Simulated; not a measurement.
# Zr2Rh: straining the crystal, a stretch of c alone, part 2 of 2

A series on Zr2Rh: a stretch of c alone, -3 to +3 %; the rest of the cell is held and the atoms relax. Wanted: energy, stress and any gap along the series.

DFT PBEsol, scalar-relativistic, plane waves, PAW. The steps go on from the part before.

## (7) At -2.0 %

The COD entry's cell or inner coordinates are ideal or old and differ from later refinements, so a difference from it is no clean test against experiment.

input.yaml

```yaml
crystal:
  lattice:
    - [6.4518296867, 0.0, 0.0]
    - [0.0, 6.4518296867, 0.0]
    - [0.0, 0.0, 5.4233583501]
  atoms:
    - { symbol: Zr, position: [0.1628566554, 0.6628566554, 0.0] }
    - { symbol: Zr, position: [0.3371433446, 0.1628566554, 0.0] }
    - { symbol: Zr, position: [0.3371433446, 0.8371433446, 0.5] }
    - { symbol: Zr, position: [0.1628566554, 0.3371433446, 0.5] }
    - { symbol: Zr, position: [0.6628566554, 0.1628566554, 0.5] }
    - { symbol: Zr, position: [0.8371433446, 0.6628566554, 0.5] }
    - { symbol: Zr, position: [0.8371433446, 0.3371433446, 0.0] }
    - { symbol: Zr, position: [0.6628566554, 0.8371433446, 0.0] }
    - { symbol: Rh, position: [0.0, 0.0, 0.25] }
    - { symbol: Rh, position: [0.0, 0.0, 0.75] }
    - { symbol: Rh, position: [0.5, 0.5, 0.75] }
    - { symbol: Rh, position: [0.5, 0.5, 0.25] }
basis:
  ecutwfc: 420
kpoints:
  mp_grid: { grid: [6, 6, 6] }
hamiltonian:
  xc: pbesol
scf:
  occupations: { method: gaussian, width: 0.1 }
output:
  forces: true
  stress: true
  eigenvalues: true
relax:
  adjacent_minimum: "off"
  f_tol: 0.008
  max_steps: 40
```

The run is started by

```console
> dft run input.yaml --threads 1 --pin off --max-ram 2560MiB --backend cpu --events-out ev --progress --plain --runs-dir out
```

What it wrote (excerpt; [...] marks lines left out):

```text
Warning: output.stress: scf.convergence.dr2_threshold = 6.4e-8 eV (the default of a walk held to its f_tol) is looser than the 1.2e-9 eV advised for a printed stress (1e-10 eV for each atom of the cell: 12). What an SCF threshold leaves in a stress goes as its square root, and in the free [...]
Warning: RAYON_NUM_THREADS=1 ignored (pool sized by the plan → 1); use --threads N
[...]
Pseudopotentials: kind: paw
Pseudopotential: Zr, paw, valence charge 12, recommended cutoff 420 eV (normal), Zr.paw
Pseudopotential: Rh, paw, valence charge 17, recommended cutoff 420 eV (normal), Rh.paw
Functional definition: PBEsol
[...]
Crystal: 12 atoms, lattice volume = 225.753 Å³
Basis set: ecut = 420 eV, 4399 PW (Γ), exchange–correlation on 90×90×80 points (8 copies of the dense FFT grid, shifted against one another)
Bands: 99, of which v1, the nominal top of the filled ones, is band 82 counted from 1 (81 counted from 0)
Symmetry: 32 space group operations
Space group: I4/mcm (ITA 140), of the structure as read, at distance tolerance 6.1e-5 Å
[...]
--- Relaxed structure (3 steps of the walk, 2 accepted, 0 SCFs on fresh bases) ---
  F+E_penalty+E_count = -58390.82756806 eV   max|allowed force component| = 3.964e-3 eV/Å
  atoms:
    - { symbol: Zr, position: [0.16197813082577367, 0.6619781308257737, -4.704845668436908e-36] }
    - { symbol: Zr, position: [0.3380218691742263, 0.16197813082577367, -8.03407307018096e-36] }
    - { symbol: Zr, position: [0.3380218691742263, 0.8380218691742262, 0.5] }
    - { symbol: Zr, position: [0.16197813082577367, 0.3380218691742263, 0.5] }
    - { symbol: Zr, position: [0.6619781308257737, 0.16197813082577367, 0.5] }
    - { symbol: Zr, position: [0.8380218691742262, 0.6619781308257737, 0.5] }
    - { symbol: Zr, position: [0.8380218691742262, 0.3380218691742263, -4.84356347684291e-36] }
    - { symbol: Zr, position: [0.6619781308257737, 0.8380218691742262, -5.814588135684926e-36] }
    - { symbol: Rh, position: [-1.120304601055534e-19, -1.1203046010555323e-20, 0.25] }
    - { symbol: Rh, position: [-1.120304601055534e-19, -1.1203046010555344e-20, 0.7500000000000001] }
    - { symbol: Rh, position: [0.49999999999999994, 0.49999999999999994, 0.7500000000000001] }
    - { symbol: Rh, position: [0.49999999999999994, 0.49999999999999994, 0.25] }
```

Wall time 2.6 min (1 thread of Arm Neoverse V1, shared host); peak memory 0.89 GiB.

Step by step:

| step | energy from step 1 (eV/cell) | largest force component (eV/Å) |
| --- | --- | --- |
| 1 | 0.0000 | 0.0534 |
| 2 | 0.0186 | 0.1669 |
| 3 | -0.0023 | 0.0040 |

Step 1 is the start. Step 2 was tried and not accepted.

## (8) At +2.0 %

input.yaml

```yaml
crystal:
  lattice:
    - [6.4518296867, 0.0, 0.0]
    - [0.0, 6.4518296867, 0.0]
    - [0.0, 0.0, 5.6447199154]
  atoms:
    - { symbol: Zr, position: [0.1648117512, 0.6648117512, 0.0] }
    - { symbol: Zr, position: [0.3351882488, 0.1648117512, 0.0] }
    - { symbol: Zr, position: [0.3351882488, 0.8351882488, 0.5] }
    - { symbol: Zr, position: [0.1648117512, 0.3351882488, 0.5] }
    - { symbol: Zr, position: [0.6648117512, 0.1648117512, 0.5] }
    - { symbol: Zr, position: [0.8351882488, 0.6648117512, 0.5] }
    - { symbol: Zr, position: [0.8351882488, 0.3351882488, 0.0] }
    - { symbol: Zr, position: [0.6648117512, 0.8351882488, 0.0] }
    - { symbol: Rh, position: [0.0, 0.0, 0.25] }
    - { symbol: Rh, position: [0.0, 0.0, 0.75] }
    - { symbol: Rh, position: [0.5, 0.5, 0.75] }
    - { symbol: Rh, position: [0.5, 0.5, 0.25] }
basis:
  ecutwfc: 420
kpoints:
  mp_grid: { grid: [6, 6, 6] }
hamiltonian:
  xc: pbesol
scf:
  occupations: { method: gaussian, width: 0.1 }
output:
  forces: true
  stress: true
  eigenvalues: true
relax:
  adjacent_minimum: "off"
  f_tol: 0.008
  max_steps: 40
```

The run is started by

```console
> dft run input.yaml --threads 1 --pin off --max-ram 2560MiB --backend cpu --events-out ev --progress --plain --runs-dir out
```

What it wrote (excerpt; [...] marks lines left out):

```text
Warning: output.stress: scf.convergence.dr2_threshold = 6.4e-8 eV (the default of a walk held to its f_tol) is looser than the 1.2e-9 eV advised for a printed stress (1e-10 eV for each atom of the cell: 12). What an SCF threshold leaves in a stress goes as its square root, and in the free [...]
Warning: RAYON_NUM_THREADS=1 ignored (pool sized by the plan → 1); use --threads N
[...]
[... 4 set-up lines as earlier in the session ...]
[...]
Crystal: 12 atoms, lattice volume = 234.968 Å³
Basis set: ecut = 420 eV, 4607 PW (Γ), exchange–correlation on 90×90×80 points (8 copies of the dense FFT grid, shifted against one another)
Bands: 99, of which v1, the nominal top of the filled ones, is band 82 counted from 1 (81 counted from 0)
[... 2 set-up lines as earlier in the session ...]
[...]
  F+E_penalty+E_count = -58390.83997141 eV   max|allowed force component| = 2.065e-3 eV/Å
  atoms:
    - { symbol: Zr, position: [0.1659400160207995, 0.6659400160207994, 4.1760406896679825e-36] }
    - { symbol: Zr, position: [0.3340599839792004, 0.1659400160207995, 4.709152267072406e-36] }
    - { symbol: Zr, position: [0.3340599839792004, 0.8340599839792004, 0.5000000000000001] }
    - { symbol: Zr, position: [0.1659400160207995, 0.3340599839792004, 0.5000000000000001] }
    - { symbol: Zr, position: [0.6659400160207994, 0.1659400160207995, 0.5000000000000001] }
    - { symbol: Zr, position: [0.8340599839792004, 0.6659400160207994, 0.5000000000000001] }
    - { symbol: Zr, position: [0.8340599839792004, 0.3340599839792004, -2.2212982391850967e-36] }
    - { symbol: Zr, position: [0.6659400160207994, 0.8340599839792004, -7.019302435824906e-36] }
    - { symbol: Rh, position: [-3.3609138031666056e-20, -8.395568748126143e-36, 0.25000000000000006] }
    - { symbol: Rh, position: [-3.360913803166603e-20, -1.0261250692154175e-35, 0.7500000000000001] }
    - { symbol: Rh, position: [0.49999999999999994, 0.49999999999999994, 0.7500000000000001] }
    - { symbol: Rh, position: [0.49999999999999994, 0.49999999999999994, 0.25000000000000006] }
```

It took 2.6 min on 1 thread of Arm Neoverse V1, shared host; peak memory 0.91 GiB.

Step by step:

| step | E - E(step 1) (eV/cell) | largest force component (eV/Å) |
| --- | --- | --- |
| 1 | 0.0000 | 0.0571 |
| 2 | 0.0099 | 0.1078 |
| 3 | -0.0034 | 0.0021 |

Step 1 is the start. Step 2 was tried and not accepted.

## (9) At -3.0 %

input.yaml

```yaml
crystal:
  lattice:
    - [6.4518296867, 0.0, 0.0]
    - [0.0, 6.4518296867, 0.0]
    - [0.0, 0.0, 5.3680179588]
  atoms:
    - { symbol: Zr, position: [0.1619781308, 0.6619781308, 0.0] }
    - { symbol: Zr, position: [0.3380218692, 0.1619781308, 0.0] }
    - { symbol: Zr, position: [0.3380218692, 0.8380218692, 0.5] }
    - { symbol: Zr, position: [0.1619781308, 0.3380218692, 0.5] }
    - { symbol: Zr, position: [0.6619781308, 0.1619781308, 0.5] }
    - { symbol: Zr, position: [0.8380218692, 0.6619781308, 0.5] }
    - { symbol: Zr, position: [0.8380218692, 0.3380218692, 0.0] }
    - { symbol: Zr, position: [0.6619781308, 0.8380218692, 0.0] }
    - { symbol: Rh, position: [0.0, 0.0, 0.25] }
    - { symbol: Rh, position: [0.0, 0.0, 0.75] }
    - { symbol: Rh, position: [0.5, 0.5, 0.75] }
    - { symbol: Rh, position: [0.5, 0.5, 0.25] }
basis:
  ecutwfc: 420
kpoints:
  mp_grid: { grid: [6, 6, 6] }
hamiltonian:
  xc: pbesol
scf:
  occupations: { method: gaussian, width: 0.1 }
output:
  forces: true
  stress: true
  eigenvalues: true
  write_density: true
  write_potential: true
  elf: true
  volumetric_format: npy
relax:
  adjacent_minimum: "off"
  f_tol: 0.008
  max_steps: 40
```

The run is started by

```console
> dft run input.yaml --threads 1 --pin off --max-ram 2560MiB --backend cpu --events-out ev --progress --plain --runs-dir out
```

What it wrote (excerpt; [...] marks lines left out):

```text
Warning: output.stress: scf.convergence.dr2_threshold = 6.4e-8 eV (the default of a walk held to its f_tol) is looser than the 1.2e-9 eV advised for a printed stress (1e-10 eV for each atom of the cell: 12). What an SCF threshold leaves in a stress goes as its square root, and in the free [...]
Warning: RAYON_NUM_THREADS=1 ignored (pool sized by the plan → 1); use --threads N
[...]
[... 4 set-up lines as earlier in the session ...]
[...]
Crystal: 12 atoms, lattice volume = 223.450 Å³
Basis set: ecut = 420 eV, 4333 PW (Γ), exchange–correlation on 90×90×72 points (8 copies of the dense FFT grid, shifted against one another)
Bands: 99, of which v1, the nominal top of the filled ones, is band 82 counted from 1 (81 counted from 0)
[... 2 set-up lines as earlier in the session ...]
[...]
--- Relaxed structure (3 steps of the walk, 2 accepted, 0 SCFs on fresh bases) ---
  F+E_penalty+E_count = -58390.75563797 eV   max|allowed force component| = 4.039e-3 eV/Å
  atoms:
    - { symbol: Zr, position: [0.16116282284882766, 0.6611628228488275, -5.909569315465234e-36] }
    - { symbol: Zr, position: [0.3388371771511723, 0.16116282284882766, -3.667203092996212e-36] }
    - { symbol: Zr, position: [0.3388371771511723, 0.8388371771511723, 0.5] }
    - { symbol: Zr, position: [0.16116282284882766, 0.3388371771511723, 0.5] }
    - { symbol: Zr, position: [0.6611628228488275, 0.16116282284882766, 0.5] }
    - { symbol: Zr, position: [0.8388371771511723, 0.6611628228488275, 0.5] }
    - { symbol: Zr, position: [0.8388371771511723, 0.3388371771511723, -8.151935537934255e-36] }
    - { symbol: Zr, position: [0.6611628228488275, 0.8388371771511723, -2.5460199817617012e-36] }
    - { symbol: Rh, position: [4.481218404222139e-20, 1.8967766430951658e-35, 0.25] }
    - { symbol: Rh, position: [4.481218404222136e-20, 2.6430494207063783e-35, 0.7500000000000001] }
    - { symbol: Rh, position: [0.49999999999999994, 0.49999999999999994, 0.7500000000000001] }
    - { symbol: Rh, position: [0.49999999999999994, 0.49999999999999994, 0.25] }
```

It took 3.6 min on 1 thread of Arm Neoverse V1, shared host; peak memory 0.89 GiB.

Relaxation path:

```
step  E - E(step 1) (eV/cell)  largest force component (eV/Å)
   1                   0.0000                          0.0529
   2                   0.0194                          0.1748
   3                  -0.0021                          0.0040
```

Step 1 is the start. Step 2 was tried and not accepted.

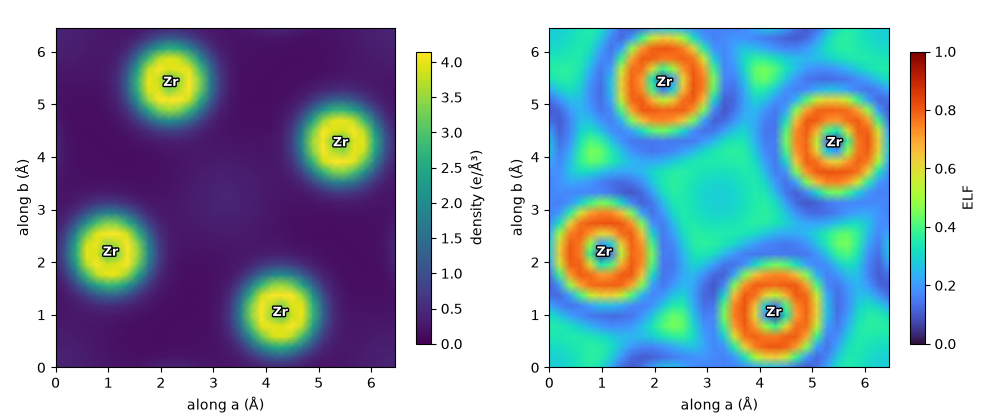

Density (left) and ELF (right) in a lattice plane of the grid's cell (edges 6.45 and 6.45 Å, at 0.500 of the third edge), which holds Zr. Only atoms in the plane are labelled. Both are smooth fields of the valence electrons: close to the nuclei they are not physical.

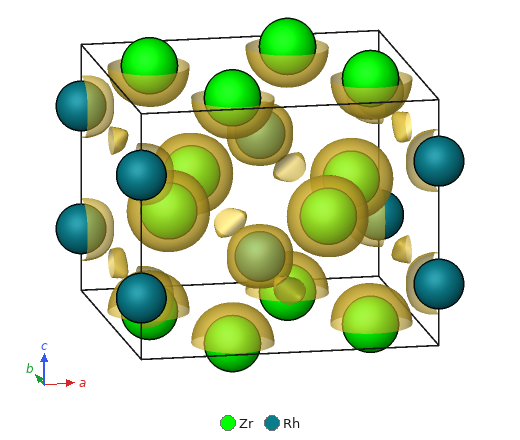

Surface of ELF = 0.55, drawn in one cell.

Outside the cores ELF peaks at 0.61 between the atoms, 1.9 Å from Zr.

## (10) Strain +3.0 %

input.yaml

```yaml
crystal:
  lattice:
    - [6.4518296867, 0.0, 0.0]
    - [0.0, 6.4518296867, 0.0]
    - [0.0, 0.0, 5.7000603067]
  atoms:
    - { symbol: Zr, position: [0.165940016, 0.665940016, 0.0] }
    - { symbol: Zr, position: [0.334059984, 0.165940016, 0.0] }
    - { symbol: Zr, position: [0.334059984, 0.834059984, 0.5] }
    - { symbol: Zr, position: [0.165940016, 0.334059984, 0.5] }
    - { symbol: Zr, position: [0.665940016, 0.165940016, 0.5] }
    - { symbol: Zr, position: [0.834059984, 0.665940016, 0.5] }
    - { symbol: Zr, position: [0.834059984, 0.334059984, 0.0] }
    - { symbol: Zr, position: [0.665940016, 0.834059984, 0.0] }
    - { symbol: Rh, position: [0.0, 0.0, 0.25] }
    - { symbol: Rh, position: [0.0, 0.0, 0.75] }
    - { symbol: Rh, position: [0.5, 0.5, 0.75] }
    - { symbol: Rh, position: [0.5, 0.5, 0.25] }
basis:
  ecutwfc: 420
kpoints:
  mp_grid: { grid: [6, 6, 6] }
hamiltonian:
  xc: pbesol
scf:
  occupations: { method: gaussian, width: 0.1 }
output:
  forces: true
  stress: true
  eigenvalues: true
relax:
  adjacent_minimum: "off"
  f_tol: 0.008
  max_steps: 40
```

The run is started by

```console
> dft run input.yaml --threads 1 --pin off --max-ram 2560MiB --backend cpu --events-out ev --progress --plain --runs-dir out
```

What it wrote (excerpt; [...] marks lines left out):

```text
Warning: output.stress: scf.convergence.dr2_threshold = 6.4e-8 eV (the default of a walk held to its f_tol) is looser than the 1.2e-9 eV advised for a printed stress (1e-10 eV for each atom of the cell: 12). What an SCF threshold leaves in a stress goes as its square root, and in the free [...]
Warning: RAYON_NUM_THREADS=1 ignored (pool sized by the plan → 1); use --threads N
[...]
[... 4 set-up lines as earlier in the session ...]
[...]
Crystal: 12 atoms, lattice volume = 237.271 Å³
Basis set: ecut = 420 eV, 4639 PW (Γ), exchange–correlation on 90×90×80 points (8 copies of the dense FFT grid, shifted against one another)
Bands: 99, of which v1, the nominal top of the filled ones, is band 82 counted from 1 (81 counted from 0)
[... 2 set-up lines as earlier in the session ...]
[...]
--- Relaxed structure (3 steps of the walk, 2 accepted, 0 SCFs on fresh bases) ---
  F+E_penalty+E_count = -58390.78282675 eV   max|allowed force component| = 1.794e-3 eV/Å
  atoms:
    - { symbol: Zr, position: [0.16714741412138776, 0.6671474141213878, -2.2437268816109752e-36] }
    - { symbol: Zr, position: [0.3328525858786123, 0.16714741412138776, 3.035630486885437e-36] }
    - { symbol: Zr, position: [0.3328525858786123, 0.8328525858786124, 0.5000000000000001] }
    - { symbol: Zr, position: [0.16714741412138776, 0.3328525858786123, 0.5000000000000001] }
    - { symbol: Zr, position: [0.6671474141213878, 0.16714741412138776, 0.5000000000000001] }
    - { symbol: Zr, position: [0.8328525858786124, 0.6671474141213878, 0.5000000000000001] }
    - { symbol: Zr, position: [0.8328525858786124, 0.3328525858786123, -1.2802441618603798e-35] }
    - { symbol: Zr, position: [0.6671474141213878, 0.8328525858786124, 1.359434522387826e-35] }
    - { symbol: Rh, position: [2.2406092021110665e-20, 6.529886804098112e-36, 0.25000000000000006] }
    - { symbol: Rh, position: [2.2406092021110677e-20, 4.6642048600700806e-36, 0.7500000000000001] }
    - { symbol: Rh, position: [0.5, 0.5, 0.7500000000000001] }
    - { symbol: Rh, position: [0.5, 0.5, 0.25000000000000006] }
```

Run time: 2.7 min. Hardware: 1 thread of Arm Neoverse V1, shared host; peak memory 0.91 GiB.

Relaxation path:

```
step  E - E(step 1) (eV/cell)  largest force component (eV/Å)
   1                   0.0000                          0.0561
   2                   0.0083                          0.0975
   3                  -0.0036                          0.0018
```

Step 1 is the start. Step 2 was tried and not accepted.

## (11) Energy and stress against strain (a metal throughout)

Lengths are those of the vectors of the cell that was run; stresses in GPa:

| strain (%) | ΔE (meV/atom) | a (Å) | b (Å) | c (Å) | σxx | σyy | σzz |
| --- | --- | --- | --- | --- | --- | --- | --- |
| -3.0 | 10.6 | 6.452 | 6.452 | 5.368 | 3.25 | 3.25 | 6.05 |
| -2.0 | 4.7 | 6.452 | 6.452 | 5.423 | 2.05 | 2.05 | 3.93 |
| -1.0 | 1.2 | 6.452 | 6.452 | 5.479 | 0.93 | 0.93 | 1.96 |
| +0.0 | 0.0 | 6.452 | 6.452 | 5.534 | -0.11 | -0.11 | 0.07 |
| +1.0 | 0.9 | 6.452 | 6.452 | 5.589 | -1.05 | -1.05 | -1.60 |
| +2.0 | 3.7 | 6.452 | 6.452 | 5.645 | -1.91 | -1.91 | -3.21 |
| +3.0 | 8.5 | 6.452 | 6.452 | 5.700 | -2.68 | -2.68 | -4.76 |

ΔE is over the unstrained cell. Stress in GPa, positive in compression, on the Cartesian axes of the input. 

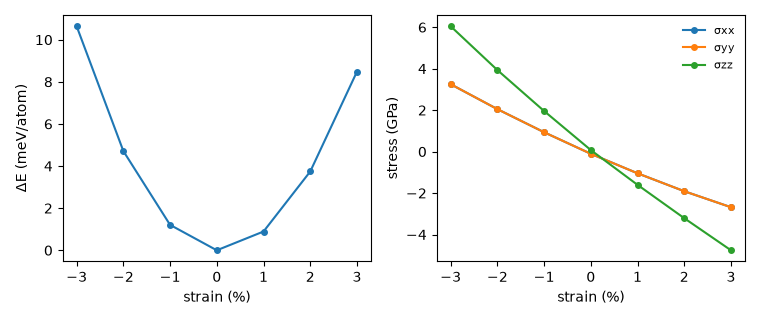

Energy, stress against strain; the lines only join the points.

## (12) Summary of results

What follows sums up all 2 parts. Changes of volume or cell count from the first structure of part 1.

| quantity | value |
| --- | --- |
| relaxed cell (conventional) | a = 6.452 Å, b = 6.452 Å, c = 5.534 Å, α = 90.00°, β = 90.00°, γ = 90.00° |
| space group (0.01 Å) | I4/mcm (No. 140) |
| volume | 19.20 Å³/atom |
| formation energy (elements from runs with the same settings, not shown) | -0.56 eV/atom |
| largest energy cost | 10.6 meV/atom at -3.0 % |
| (1/V) d²E/dε² at zero strain, cubic fit | 178 GPa |

Relaxation lowered the volume by 2.6 %. The start is a reported cell, which holds thermal expansion that this zero-temperature run lacks. The curvature of the energy, 178 GPa, is the elastic constant along c at held a and b. Compression by 3 % costs 10.6 meV/atom and stretching 8.5. On this cell's mesh the unstrained reference holds a stress of up to 0.11 GPa.
